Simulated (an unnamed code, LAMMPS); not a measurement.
# Forces and charges in Al2O3 with crystalline order left by the classical run (155 atoms)

Aim: energy, forces, charges and density of states of Al2O3 with crystalline order left by the classical run (155 atoms) at a fixed geometry.

Calculated with the unnamed code; Kohn-Sham DFT, PBE, PAW (set soft_2), plane waves.

**Experiments to compare with.** The mean number of oxygen atoms around aluminium in anodized alumina glass was determined from the peak areas of a solid-state aluminium NMR spectrum (“Structure of alumina glass”, 2022, PMC8752723): number of O about Al 4.73.

## 1. Set-up

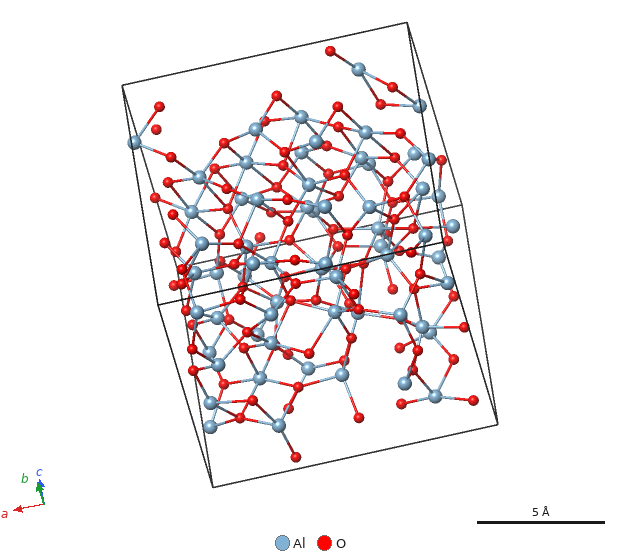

The cell as given, from a free direction (aluminium light blue, oxygen red). Bonds to atoms that aren't drawn are left out. Some periodic images of atoms are drawn too.

The cell holds 155 atoms: 62 Al and 93 O. Cell: a = 11.604 Å, b = 11.604 Å, c = 11.604 Å, α = 90.0°, β = 90.0°, γ = 90.0°. 155 atoms (62 Al, 93 O) placed at random at 3.36 g/cm³, melted at 5000 K for 10 ps at fixed volume with the Morse and Coulomb pair potential with partial charges (Pedone, Malavasi, Menziani, Cormack and Segre, J. Phys. Chem. B 110, 11780 (2006)). Quenched from 5000 K to 300 K at 20 K/ps and fixed volume, held 5 ps, then minimised at fixed cell.

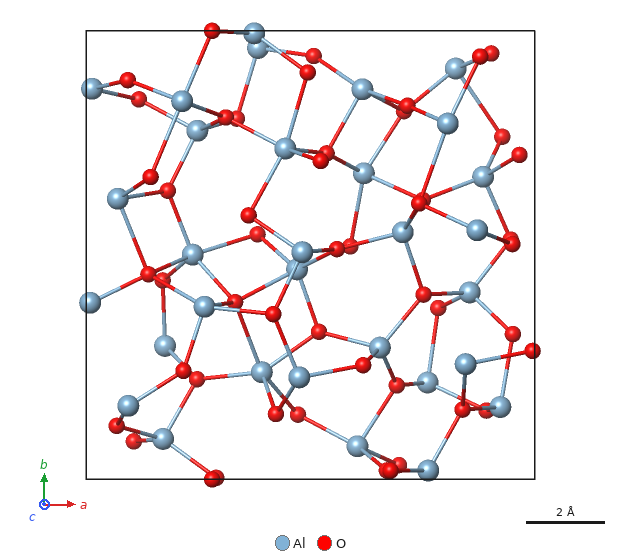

A slice 6 Å thick through the middle of the cell. Bonds to atoms that aren't drawn are left out.

Before any run, some limits are plain. The quench rate of 20 K/ps is many orders above laboratory rates, so the cell is likely richer in defects and strain than a real sample. The network of bonds at the start is that of the classical potential that made the cell, and needn't be the one that DFT or experiment would give. Only the Γ point is sampled, in a cell whose shortest periodic width is 12 Å.

## 2. The classical run that made the cell

A classical potential supplies the starting structure, since it reaches far longer times than DFT.

This step: classical MD, Morse and Coulomb pair potential with partial charges (Pedone, Malavasi, Menziani, Cormack and Segre, J. Phys. Chem. B 110, 11780 (2006)) (LAMMPS 22 Jul 2025 - Update 4).

Input file in.lmp:

```
# melt-quench of Al62O93
units metal
atom_style charge
boundary p p p
region box block 0 11.6041 0 11.6041 0 11.6041
create_box 2 box
mass 1 26.9815   # Al
mass 2 15.9990   # O
create_atoms 1 random 62 207889 NULL overlap 1.5 maxtry 2000
create_atoms 2 random 93 207896 NULL overlap 1.5 maxtry 2000
pair_style hybrid/overlay pedone 5.5 coul/long 8.0
pair_coeff * * coul/long
pair_coeff 1 2 pedone 0.361581 1.900442 2.164818 0.9   # Al-O
pair_coeff 2 2 pedone 0.042395 1.379316 3.618701 22   # O-O
set type 1 charge 1.8
set type 2 charge -1.2
kspace_style pppm 1.0e-4
neigh_modify delay 0 every 1 check yes
thermo_style custom step time temp pe press density
thermo_modify norm yes
timestep 0.002
thermo 100
min_style cg
minimize 1e-4 1e-4 200 2000
reset_timestep 0
velocity all create 5000 207890 mom yes dist gaussian
fix lim all nve/limit 0.05
fix lan all langevin 5000 5000 0.2 207891 zero yes
thermo 500
run 1000 post no
unfix lim
unfix lan
thermo 833
fix md all nvt temp 5000 5000 0.2
run 5000 post no
unfix md
thermo 11750
fix md all nvt temp 5000 300 0.2
run 117500 post no
unfix md
thermo 1250
fix md all nvt temp 300 300 0.2
run 2500 post no
unfix md
thermo 100
min_style cg
minimize 0 1e-3 2000 20000
write_dump all custom glass.dump id type xs ys zs modify sort id
```

Started as:

```bash
$ lmp -in in.lmp -log none -nocite
```

Numbers of over 12 decimals in the logs are rounded to 6 here.

The program printed:

```text
LAMMPS (22 Jul 2025 - Update 4)
Created orthogonal box = (0 0 0) to (11.6041 11.6041 11.6041)
Created 62 atoms
Created 93 atoms
PPPM initialization ...
  G vector (1/distance) = 0.37656492
  grid = 12 12 12
  estimated relative force accuracy = 7.7662728e-05
   Step          Time           Temp          PotEng         Press         Density
         0   0              0             -1.8837929      987064.43      3.3589705
        75   0.15           0             -13.522055     -12886.412      3.3589705
Minimization stats:
  Stopping criterion = energy tolerance
  Energy initial, next-to-last, final =
      -1.8837928530213  -13.5207729359245  -13.5220545164844
  Force two-norm initial, final = 389.7512 2.3562433
  Iterations, force evaluations = 75 90
   Step          Time           Temp          PotEng         Press         Density
         0   0              5000          -13.522055      55149.792      3.3589705
       500   1              1987.8271     -13.239698      22592.187      3.3589705
      1000   2              2073.496      -13.194868      52591.729      3.3589705
   Step          Time           Temp          PotEng         Press         Density
[... 2 lines left out ...]
      2499   4.998          4832.4415     -12.771644      142792.59      3.3589705
      3332   6.664          5224.2457     -12.819964      136608.42      3.3589705
      4165   8.33           5008.4978     -12.75288       156718.81      3.3589705
      4998   9.996          4721.2567     -12.758439      165922.91      3.3589705
      5831   11.662         4688.1113     -12.751488      204966.24      3.3589705
[... 1 line left out ...]
   Step          Time           Temp          PotEng         Press         Density
[... 12 lines left out ...]
   Step          Time           Temp          PotEng         Press         Density
[... 2 lines left out ...]
    125000   250            308.36767     -13.618465     -104421.14      3.3589705
    126000   252            303.05116     -13.612598     -107241.28      3.3589705
   Step          Time           Temp          PotEng         Press         Density
    126000   252            303.05116     -13.612598     -107241.28      3.3589705
    126015   252.03         303.05116     -13.652664     -114708.29      3.3589705
Minimization stats:
  Stopping criterion = linesearch alpha is zero
  Energy initial, next-to-last, final =
     -13.6125980469525  -13.6526641389111  -13.6526641389111
  Force two-norm initial, final = 15.001312 0.50415502
  Iterations, force evaluations = 15 61
```

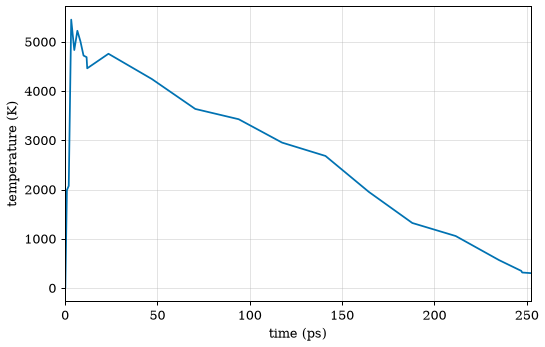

Temperature, plotted against time.

## 3. Plane-wave single point

The electrons are solved once, with the atoms held.

Input file input.yaml:

```yaml
crystal:
  lattice:
    - [11.6041, 0.0, 0.0]
    - [0.0, 11.6041, 0.0]
    - [0.0, 0.0, 11.6041]
  atoms:
    - { symbol: Al, position: [0.65499, 0.2939, 0.50163] }
    - { symbol: Al, position: [0.72357, 0.22273, 0.01758] }
    - { symbol: Al, position: [0.77202, 0.03779, 0.86618] }
    - { symbol: Al, position: [0.65736, 0.97354, 0.11189] }
    - { symbol: Al, position: [0.00908, 0.39387, 0.57835] }
    - { symbol: Al, position: [0.48205, 0.50672, 0.70734] }
    - { symbol: Al, position: [0.48673, 0.23284, 0.91953] }
    - { symbol: Al, position: [0.20288, 0.84809, 0.97004] }
    - { symbol: Al, position: [0.17599, 0.29775, 0.24795] }
    - { symbol: Al, position: [0.01322, 0.87108, 0.48796] }
    - { symbol: Al, position: [0.96584, 0.10639, 0.17744] }
    - { symbol: Al, position: [0.76277, 0.01977, 0.61092] }
    - { symbol: Al, position: [0.99412, 0.94558, 0.7825] }
    - { symbol: Al, position: [0.26401, 0.38502, 0.64823] }
    - { symbol: Al, position: [0.28947, 0.0911, 0.81997] }
    - { symbol: Al, position: [0.37488, 0.99455, 0.56854] }
    - { symbol: Al, position: [0.21413, 0.84328, 0.69023] }
    - { symbol: Al, position: [0.41101, 0.98545, 0.03117] }
    - { symbol: Al, position: [0.88511, 0.67472, 0.38338] }
    - { symbol: Al, position: [0.0941, 0.44347, 0.8922] }
    - { symbol: Al, position: [0.43076, 0.75844, 0.89297] }
    - { symbol: Al, position: [0.84615, 0.25706, 0.71993] }
    - { symbol: Al, position: [0.92353, 0.16142, 0.45703] }
    - { symbol: Al, position: [0.47176, 0.49833, 0.96088] }
    - { symbol: Al, position: [0.61604, 0.86978, 0.47794] }
    - { symbol: Al, position: [0.48096, 0.22514, 0.17716] }
    - { symbol: Al, position: [0.04834, 0.51472, 0.23071] }
    - { symbol: Al, position: [0.47532, 0.22754, 0.67135] }
    - { symbol: Al, position: [0.70596, 0.5511, 0.55415] }
    - { symbol: Al, position: [0.23774, 0.50114, 0.42482] }
    - { symbol: Al, position: [0.44422, 0.73765, 0.60638] }
    - { symbol: Al, position: [0.64992, 0.66316, 0.82775] }
    [... 117 atom lines left out ...]
    - { symbol: O, position: [0.626, 0.28127, 0.91226] }
    - { symbol: O, position: [0.9591, 0.50265, 0.1029] }
    - { symbol: O, position: [0.51918, 0.32912, 0.44228] }
    - { symbol: O, position: [0.55922, 0.51347, 0.57315] }
    - { symbol: O, position: [0.67862, 0.01951, 0.74731] }
    - { symbol: O, position: [0.83589, 0.17147, 0.84077] }
kpoints:
  mp_grid: { grid: [1, 1, 1] }
hamiltonian:
  xc: pbe
scf:
  occupations: { method: fixed }
output:
  forces: true
  stress: true
  populations: true
  dos:
    method: { smearing: { sigma: 0.08 } }
    de: 0.1
    projected: { site_lists: { Al: [Al], O: [O] } }
  eigenvalues: true
  write_density: true
  write_potential: true
  volumetric_format: npy
```

Started as:

```bash
$ dft run input.yaml --threads 8 --pin off --max-ram 15872MiB --backend cpu --events-out ev --progress --plain --runs-dir out
```

The program printed:

```text
Engine: dft, aarch64-unknown-linux-gnu
Pseudopotentials: kind: paw
Pseudopotential: Al, paw, valence charge 3, recommended cutoff 420 eV (normal), Al.paw
Pseudopotential: O, paw, valence charge 6, recommended cutoff 420 eV (normal), O.paw
[... 5 lines on functional and potentials left out ...]
Crystal: 155 atoms, lattice volume = 1562.552 Å³
Basis set: ecut = 420 eV, 30647 PW (Γ), exchange–correlation on 160×160×160 points (8 copies of the dense FFT grid, shifted against one another)
Bands: 527, of which v1, the nominal top of the filled ones, is band 372 counted from 1 (371 counted from 0)
Symmetry: 1 space group operations
Space group: P1 (ITA 1), of the structure as read, at distance tolerance 1.2e-4 Å
k-points: 1
[... 5 lines on functional and potentials left out ...]
Initial density: superposition of atomic densities (neutral atoms: chi_scale 0, normalization atom), corrected by the library's trained network
Initial wavefunctions: pseudopotential atomic-orbital guess
Functional: x = pbe(κ = 0.804, μ = 0.219515), c = pbe(β = 0.066725)
SCF iter   1: F=—  HF=-86307.099632 eV  |F-HF|=—  |Δ(HF+E_count)|=         —  Δρ=2.18e-3  dr2=8.53e-2  ethr=1.77e-3  ⟨swp⟩=5.0  Hψ=1894  notcnv=0  defer=152
preconditioner: auto → Resta (q_TF=auto, 2.411 Å⁻¹)  ε∞=3.6  [insulator: Δε(μ)=3.669 eV  Ē_g=15.925 eV  n_scr=364 (ndim 8)  ℏωp=25.6 eV  f_vac=0.002  ε∞_Penn≈3.6]
SCF iter   2: F=—  HF=-86307.099531 eV  |F-HF|=—  |Δ(HF+E_count)|=   1.01e-4  Δρ=1.17e-3  dr2=2.04e-2  ethr=1.15e-5  ⟨swp⟩=2.0  Hψ=981  notcnv=0  defer=153
SCF iter   3: F=—  HF=-86307.104948 eV  |F-HF|=—  |Δ(HF+E_count)|=   5.42e-3  Δρ=4.94e-4  dr2=4.76e-3  ethr=2.75e-6  ⟨swp⟩=2.0  Hψ=668  notcnv=0  defer=153
SCF iter   4: F=—  HF=-86307.104902 eV  |F-HF|=—  |Δ(HF+E_count)|=   4.55e-5  Δρ=1.34e-4  dr2=2.43e-4  ethr=6.39e-7  ⟨swp⟩=2.0  Hψ=671  notcnv=0  defer=153
SCF iter   5: F=—  HF=-86307.104939 eV  |F-HF|=—  |Δ(HF+E_count)|=   3.66e-5  Δρ=7.50e-5  dr2=6.71e-5  ethr=3.26e-8  ⟨swp⟩=2.0  Hψ=677  notcnv=0  defer=148
SCF iter   6: F=—  HF=-86307.105094 eV  |F-HF|=—  |Δ(HF+E_count)|=   1.56e-4  Δρ=1.90e-5  dr2=4.52e-6  ethr=9.02e-9  ⟨swp⟩=3.0  Hψ=842  notcnv=0  defer=148
SCF iter   7: F=—  HF=-86307.105096 eV  |F-HF|=—  |Δ(HF+E_count)|=   1.42e-6  Δρ=5.95e-6  dr2=4.59e-7  ethr=6.08e-10  ⟨swp⟩=2.0  Hψ=677  notcnv=0  defer=148
SCF iter   8: F=—  HF=-86307.105096 eV  |F-HF|=—  |Δ(HF+E_count)|=   3.71e-7  Δρ=4.37e-6  dr2=2.28e-7  ethr=1.34e-11  ⟨swp⟩=21.0  Hψ=4598  notcnv=0
SCF iter   9: F=-86307.105096 eV  HF=-86307.105096 eV  |F-HF|=4.22e-9  |Δ(HF+E_count)|=   3.28e-8  Δρ=7.15e-7  dr2=6.72e-9  ethr=1.34e-11  ⟨swp⟩=6.0  Hψ=2734  notcnv=0
SCF 1 converged in 9 iterations: F = -86307.105096 eV  dr2 = 6.72e-9
  greatest PAW one-centre occupation: 0.864 electrons in one spin orbital (limit 2), on the O atom at site 151 (counted from 0), in its partial waves of l = 0
SCF converged after 9 iterations
Free energy (F): -86307.105096 eV
Harris-Foulkes:  -86307.105096 eV  (|F-HF|=4.22e-9)
Internal energy: -86307.105096 eV  (E = F + TS)
E sigma→0 (E₀):  -86307.105096 eV
Fermi energy:    6.488327 eV
--- Per-component energies (eV) ---
  E_band       = -399.000442
  E_kinetic    = 18169.156924
  E_local      = -35463.596284  (includes V_loc(G=0)·N_el)
  E_nonlocal   = 5050.513134
  E_hartree    = 13087.607756
  E_xc         = -9446.441311
  E_vxc        = -10713.117309  (∫ρ·V_xc dr)
  E_paw        = -43738.767299  (= ΣΔE_a)
  E_vpaw       = -3617.403931  (= ΣTr[D̂ρ^β])
  E_aug_tail   = 0.234344  (compensation charges beyond the density's cutoff)
  E_ewald      = -33965.812359
  E_smearing   = -0.000000  (= −TS)
  E_closure    = 0.000000  (closes the sum)
  Σ components = -86307.105096   (vs F -86307.105096, Δ=0.00e0)
--- Forces (eV/Å), atoms counted from 1 ---
  atom   1  Al    -0.45490033     0.19668248     0.08068239
  atom   2  Al    -0.30528661     0.18690098     0.16090829
  atom   3  Al    -0.18665618    -0.26993893    -0.14745614
  atom   4  Al    -0.04725488     0.07343128    -0.33723369
  atom   5  Al    -0.28311810     0.00986414    -0.13897985
  atom   6  Al    -0.25673440     0.25412418    -0.02106580
  atom   7  Al    -0.27934327     0.18796431     0.66112284
  atom   8  Al     0.29548885    -0.52542056     0.03681683
  atom   9  Al    -0.41874032     0.19663543    -0.22073711
  atom  10  Al     0.06662608    -0.62609283    -0.49893185
  atom  11  Al     0.24097378     0.51550923     0.01812881
  atom  12  Al     0.06150847    -1.09281899     0.53515403
  atom  13  Al    -0.64035056    -0.09729836    -0.11521926
  atom  14  Al    -0.07750852     0.37885247     0.27391654
[...]
atom 154  O     -0.32726414     0.71933184    -0.38294265
  atom 155  O      0.37224418     0.20681108     0.84464620
  max |Σ_I F_I| component: 7.87e-5 eV/Å
--- Stress (GPa, compression-positive) ---
        5.173323      -0.535935       2.274453
       -0.535922       0.826075      -2.324135
        2.274453      -2.324117      -1.043702
  P = ⅓ Tr σ = 1.6519 GPa (16.519 kbar)
--- Band table (eV) ---
  k-point 0: bands = ["-13.0046", "-12.7842", "-12.6689", "-12.6112", [... 511 levels ...], "17.5705", "17.6107", "17.6177", "17.6566", "17.7033", "17.7513", "17.7553", "17.7626", "17.7860", "17.8335", "17.8442", "17.8721"]
--- Löwdin populations: 155 sites ---
  site symbol       q [e]
     0     Al      1.6424
     1     Al      1.6965
     2     Al      1.6399
[...]
154      O      6.8447
  spilling = 0.008177 (of n_electrons = 744.000000)
```

Run time: 20 s. Hardware: 8 threads of Arm Neoverse V2, shared host; peak memory 2.3 GiB.

In the SCF lines HF is the Harris–Foulkes energy and dr2 the Hartree energy of the density residual, in eV; the loop may stop once dr2 is under the threshold and the program's other checks hold. Hψ counts applications of the Hamiltonian.

Numbers from this run:

| Quantity | Value |
| --- | --- |
| free energy | -86307.1051 eV |
| free energy per atom | -556.8200 eV/atom |
| SCF cycles | 9 |
| pressure | 1.652 GPa |
| r.m.s. force component | 0.4072 eV/Å |
| longest force | 1.614 eV/Å |
| Fermi energy | 6.488 eV |
| gap (highest filled to lowest empty level) | 3.58 eV |
| spilling of the projection | 0.008177 |

Neighbours are counted within 2.27 Å (O-Al).

Length of the force by element and coordination:

```tsv
element	coordination	atoms	mean length of the force (eV/Å)	spread	least	most
Al	all	62	0.507	0.210	0.161	1.22
Al	4	37	0.499	0.199	0.161	1.02
Al	5	21	0.519	0.231	0.265	1.22
Al	6	4	0.519	0.192	0.297	0.803
O	all	93	0.733	0.303	0.0715	1.61
O	2	9	0.986	0.277	0.429	1.32
O	3	77	0.686	0.275	0.0715	1.29
O	4	7	0.914	0.382	0.396	1.61
```

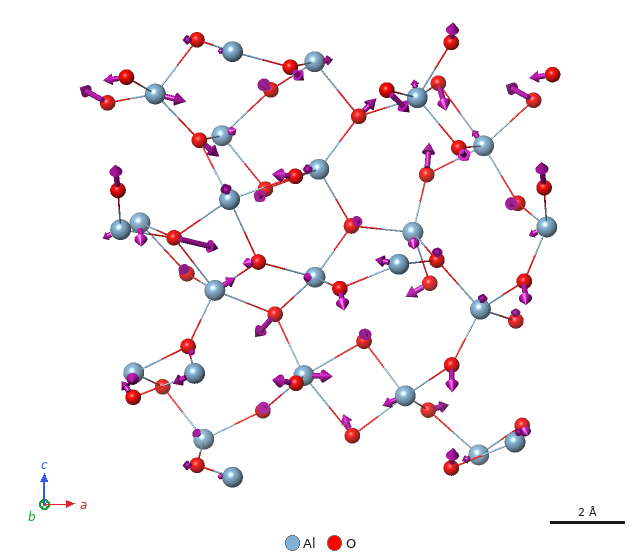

Forces as arrows; the longest in the cell is 1.61 eV/Å. Drawn is a slice 4 Å thick, seen along the normal of the ac plane. Bonds to atoms that aren't drawn are left out.

Löwdin charges by element and coordination (they lack the spilled electrons, 0.039 e an atom on average):

```tsv
element	coordination	atoms	mean charge (e)	spread	least	most
Al	all	62	1.34	0.0323	1.26	1.40
Al	4	37	1.36	0.0174	1.33	1.40
Al	5	21	1.31	0.0229	1.27	1.36
Al	6	4	1.28	0.012	1.26	1.29
O	all	93	-0.825	0.0159	-0.866	-0.792
O	2	9	-0.848	0.0117	-0.866	-0.833
O	3	77	-0.825	0.0136	-0.855	-0.792
O	4	7	-0.805	0.0076	-0.820	-0.797
```

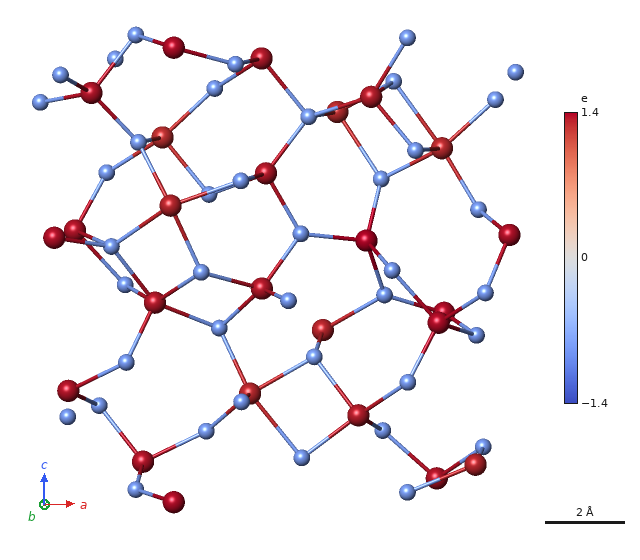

Atoms coloured by Löwdin charge. Drawn is a slice 4 Å thick, seen along the normal of the ac plane. Bonds to atoms that aren't drawn are left out.

Density of states as counts of states in windows of 1 eV (from the Fermi level), total and the larger projections:

```tsv
from (eV)	to (eV)	total	O p	Al p	O s
-18	-17	87.2	0.3	14.6	69.2
-17	-16	35.0	0.2	4.6	29.3
-16	-15	1.6	0.0	0.2	1.4
-15	-8	0.0	0.0	0.0	0.0
-8	-7	3.7	2.7	0.2	0.0
-7	-6	56.4	42.1	4.0	1.1
-6	-5	70.9	54.1	9.2	1.8
-5	-4	80.0	64.5	10.7	1.8
-4	-3	95.8	83.1	8.9	1.4
-3	-2	100.8	92.6	5.1	1.0
-2	-1	99.6	94.8	2.5	0.6
-1	0	49.2	47.5	0.8	0.2
0	1	1.6	1.5	0.0	0.0
1	3	0.0	0.0	0.0	0.0
3	4	2.0	0.0	0.1	0.7
4	5	0.0	0.0	0.0	0.0
```

The curve was stored every 0.10 eV, coarse against its broadening of 0.08 eV, so these counts are rough.

With fixed occupations the program's Fermi level is the highest filled level; weight inside the gap is the broadening of levels at its edges.

Between -20 and -18 eV lie 62 more states.

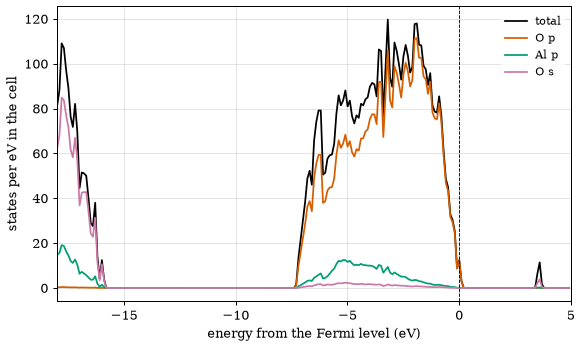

Total and projected density of states, with the broadening of the input.

The levels nearest the highest filled one (over half full), pooled over k-points and spins:

```tsv
level less the highest filled one (eV)	occupation
-0.451	2
-0.366	2
-0.320	2
-0.229	2
-0.198	2
0	2
3.58	0
5.19	0
5.35	0
5.45	0
5.56	0
5.69	0
```

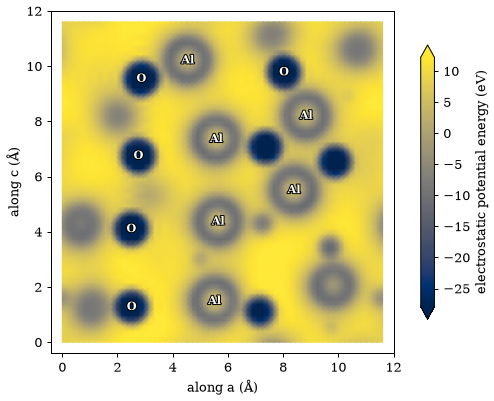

Electrostatic potential energy in the ac plane at fractional y = 0.225, with atoms of Al and O within 0.2 Å of it. With pseudopotentials it is smooth inside the atoms' cores, unlike the true potential. The map starts off the cell's origin, so that atoms lie inside it.

(Part 1 of 2 ends here.)

[Logs are printed without paths, hosts, clocks, repeated set-up lines and the standing remarks that a program may print on its own settings, such as how far it seeks lower states.]

[Hosts, paths, dates, database ids (printed as entryN), source tags and the programs' standing remarks are cut or masked in the printed files.]
